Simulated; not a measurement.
## Single-point calculation of C3H7O (charge −1)

- system: C3H7O, charge −1, SMILES [OH-].C1CC1
- method: RKS PBE0-D4/def2-TZVPPD

The geometry is a complex of two molecules. The geometry comes from this level: PBE0-D4/def2-TZVPD.

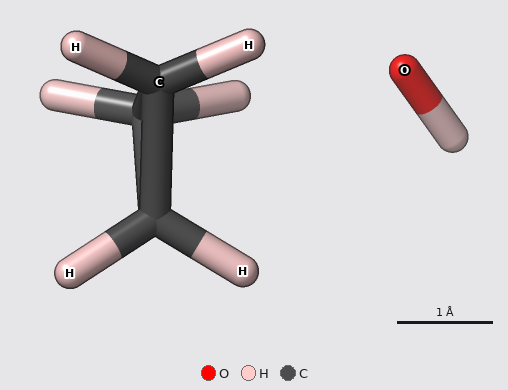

Fig. 1: The structure as given in the input (stick view, seen at a tilt). Bond lengths as drawn: C–C 1.50 Å, C–H 1.08 to 1.11 Å and H–O 0.96 Å.

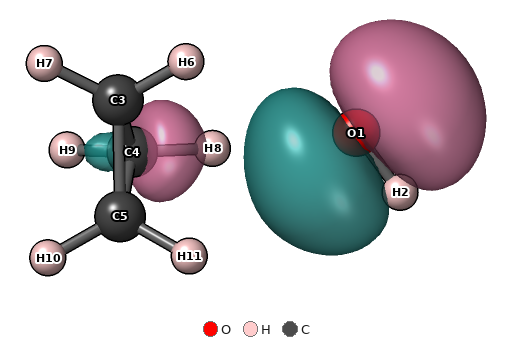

Fig. 2: The HOMO at ±0.1 Å⁻³ᐟ² (teal and pink are the two phases), seen at a tilt. Its energy is 0.08 eV.

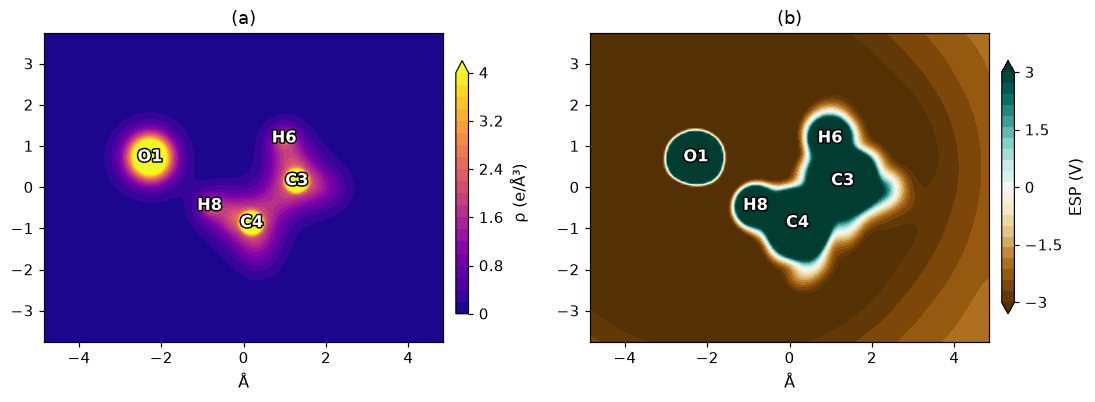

Fig. 3: (a) electron density; (b) molecular electrostatic potential on the plane of atoms C3, C4 and H8. C–C (1.50 Å): ρ at the midpoint is about 1.6 e/Å³. C–H (1.08 Å): ρ at the midpoint is about 2.1 e/Å³.

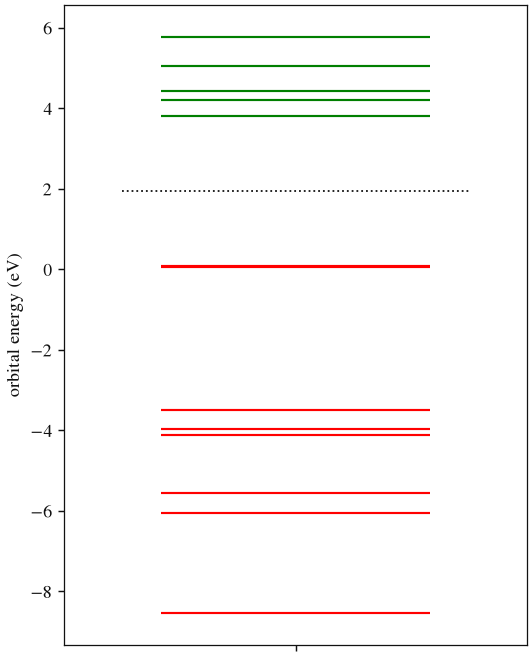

Fig. 4: Orbital energies near the frontier; the dotted line parts filled from empty levels, and levels within 0.02 eV of each other stand side by side. Highest filled 0.08 eV, lowest empty 3.81 eV, 3.73 eV apart.

The input and output of the run follow.

## The input
```yaml
crystal:
  periodic: [false, false, false]
  atoms:
    - {symbol: O, position_ang: [0.632134, -0.668295, -2.504147]}
    - {symbol: H, position_ang: [-0.024787, -0.562085, -3.199212]}
    - {symbol: C, position_ang: [0.355678, -0.458512, 1.093197]}
    - {symbol: C, position_ang: [0.377698, 0.668137, 0.106786]}
    - {symbol: C, position_ang: [-0.922170, 0.230176, 0.710213]}
    - {symbol: H, position_ang: [0.535040, -1.448066, 0.688733]}
    - {symbol: H, position_ang: [0.731892, -0.296370, 2.099572]}
    - {symbol: H, position_ang: [0.532177, 0.363897, -0.950392]}
    - {symbol: H, position_ang: [0.786660, 1.617294, 0.443869]}
    - {symbol: H, position_ang: [-1.402328, 0.853893, 1.459133]}
    - {symbol: H, position_ang: [-1.601896, -0.300168, 0.052148]}
basis:
  gaussian: {orbitals: "def2-TZVPPD.json"}
total_charge: -1
hamiltonian: {xc: pbe0, dispersion: d4}
output: {orbitals: {seedname: orbitals}}
```

Launched with:
```bash
dft run in.yaml --threads 4 --pin off --events-out ev --progress --plain --max-ram 9574MiB
```

## Output
```
Functional definition: PBE0
  name "PBE0"
  cite "Adamo & Barone, J. Chem. Phys. 110, 6158 (1999) doi:10.1063/1.478522"
  cite "Perdew, Burke & Ernzerhof, Phys. Rev. Lett. 77, 3865 (1996) doi:10.1103/PhysRevLett.77.3865"
  parent pbe
  parameter a = 0.25
  parameter kappa = 0.804
  parameter beta = 0.06672455060314922
  exchange = (1 - a)*pbe_x(kappa = kappa, mu = beta*pi^2/3) + a*exact_x
  correlation = pbe_c(beta = beta)
1119 factors; their error is unknown
mean field evaluation 1: about -5261.2487 eV, gradient 5.2e1 eV
mean field evaluation 2: about -5122.4274 eV, gradient 1.5e2 eV
mean field evaluation 4: about -5265.3623 eV, gradient 2.4e1 eV
mean field evaluation 8: about -5266.9316 eV, gradient 2.0e-1 eV
mean field evaluation 16: about -5266.9174 eV, gradient 1.1e-3 eV
mean field -5266.91736019 eV, -193.5556429420 hartree, gradient 3.2e-5 eV, S^2 0.000000; 0 other end points of the search recorded, 0 dependent functions left out
reference -5266.91739823 eV, -193.5556443402 hartree; 17, 17 occupied and 253, 253 virtual orbitals, 1119 factors
Total energy: -5267.05820400 eV, -193.5608188568 hartree
```

## Summary

| quantity | value |
| --- | --- |
| outcome | converged |
| total energy | −5267.0582 eV |
| mean-field energy | −5266.9174 eV |
| dispersion energy | −0.1408 eV |
| SCF solution under orbital rotations | stable |
| HOMO | 0.08 eV |
| LUMO | 3.81 eV |
| hardware | 4 threads of Arm Neoverse V2, 23 GiB of memory available, shared host |
| wall time | 2.3 s (CPU time 8.2 s) |
| peak memory | 0.52 GiB |

## Notes

The highest filled orbital lies above zero: either the extra electron isn't bound at this level, or the self-interaction error of the functional lifts the level.
